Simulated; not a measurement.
CH$_{4}$AlLi: single-point calculation

- system: CH$_{4}$AlLi
- method: RKS PBE-D4/def2-TZVPP

The geometry comes from this level: PBE0-D4/def2-TZVP.

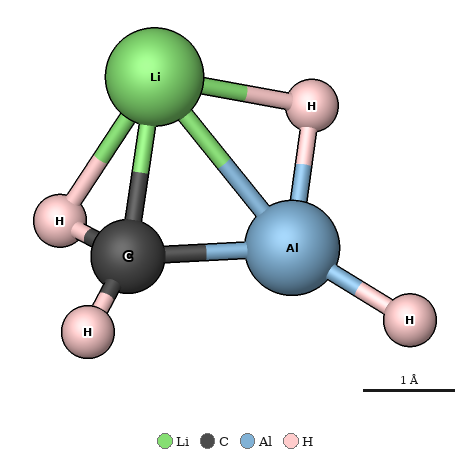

Fig. 1: The structure as given in the input (ball-and-stick view, seen at a tilt). Sticks mark near contacts. Bond lengths as drawn: Al–C 1.86 Å, Al–H 1.58 to 1.67 Å, Al–Li 2.45 Å, C–H 1.09 to 1.10 Å, C–Li 2.01 Å and H–Li 1.94 to 2.02 Å.

Input file:
```yaml
crystal:
  periodic: [false, false, false]
  atoms:
    - {symbol: Li, position_ang: [-1.569155, 0.553871, 0.439846]}
    - {symbol: C, position_ang: [-0.343780, -0.523625, -0.734634]}
    - {symbol: Al, position_ang: [0.851646, 0.186624, 0.494211]}
    - {symbol: H, position_ang: [-0.167697, -1.474354, -1.232170]}
    - {symbol: H, position_ang: [-0.924478, 0.119687, -1.419959]}
    - {symbol: H, position_ang: [-0.008062, 1.425262, 1.204669]}
    - {symbol: H, position_ang: [2.161526, -0.287465, 1.248036]}
basis:
  gaussian: {orbitals: def2-TZVPP}
hamiltonian: {xc: pbe, dispersion: d4}
```

Hardware: 2 threads of Arm Neoverse V1, 23 GiB of memory available, shared host.

Command:
```bash
dft run in.yaml --threads 2 --pin off --events-out ev --progress --plain --max-ram 4352MiB
```

What the program printed:
```
Functional definition: PBE
  name "PBE"
  cite "Perdew, Burke & Ernzerhof, Phys. Rev. Lett. 77, 3865 (1996) doi:10.1103/PhysRevLett.77.3865"
  parent pbe
  parameter kappa = 0.804
  parameter beta = 0.06672455060314922
  exchange = pbe_x(kappa = kappa, mu = beta*pi^2/3)
  correlation = pbe_c(beta = beta)
830 factors; their error is unknown
mean field evaluation 1: about -7881.6179 eV, gradient 7.9e1 eV
mean field evaluation 2: about -7809.3146 eV, gradient 1.2e2 eV
mean field evaluation 4: about -7897.2891 eV, gradient 8.7e0 eV
mean field evaluation 8: about -7897.5673 eV, gradient 5.8e-2 eV
mean field evaluation 16: about -7897.5588 eV, gradient 2.1e-5 eV
mean field -7897.55884648 eV, -290.2299344505 hartree, gradient 2.1e-5 eV, S^2 0.000000; 0 other end points of the search recorded, 0 dependent functions left out
reference -7897.55889895 eV, -290.2299363789 hartree; 13, 13 occupied and 135, 135 virtual orbitals, 830 factors
Total energy: -7897.66123620 eV, -290.2336972034 hartree
```

Key numbers:

```json
{"quantity": "outcome", "value": "converged"}
{"quantity": "total energy", "value": "−7897.6612 eV"}
{"quantity": "mean-field energy", "value": "−7897.5589 eV"}
{"quantity": "dispersion energy", "value": "−0.1023 eV"}
{"quantity": "SCF solution under orbital rotations", "value": "stable"}
{"quantity": "wall time", "value": "1.4 s (CPU time 2.7 s)"}
{"quantity": "peak memory", "value": "0.14 GiB"}
```
